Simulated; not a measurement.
# Phonon branches of Cd

Cd in the cubic space group Fm3̄m, a = 4.306 Å. The phonons were computed with LDA by linear response on a 4 × 4 × 4 mesh of wavevectors (a plane-wave cutoff of 420 eV and 16 × 16 × 16 k-points), at the computed lattice constants.

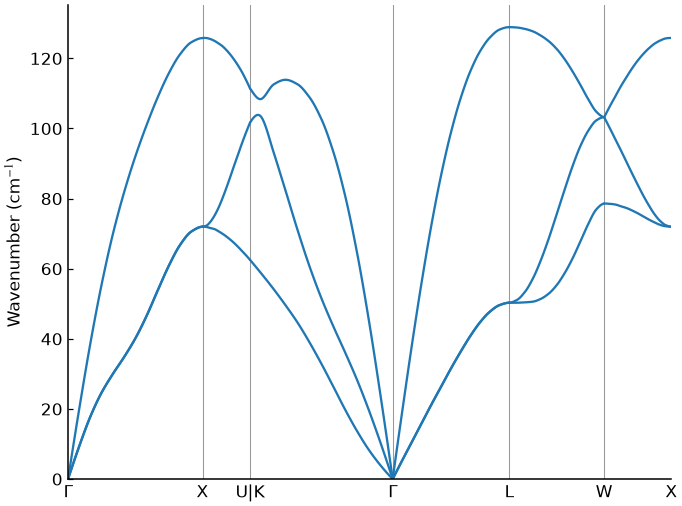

One atom in the primitive cell leaves just the three acoustic branches. The slopes of the acoustic branches next to Γ give speeds of sound towards X of 1.5 km/s for the two transverse waves and 3.1 km/s for the longitudinal one. Along Γ–X, for example, the two lowest branches coincide: they are the transverse acoustic pair, which reaches 72.0 cm⁻¹ at X.

```
point  frequencies (cm⁻¹)
    Γ            0.0 (3×)
    X      72.0 (2×), 126
 U, K      62.5, 102, 111
    L      50.3 (2×), 129
    W      78.6, 103 (2×)
```

This is not the usual form of Cd, which has the space group P6₃/mmc.

Cost of the run (DFPT phonons, LDA, Cd, 1 atom, k-mesh 16×16×16, cutoff 420 eV, q-mesh 4×4×4): 5.3 min of wall time on 2 threads of AMD EPYC 7R43 (Zen 3), shared host.
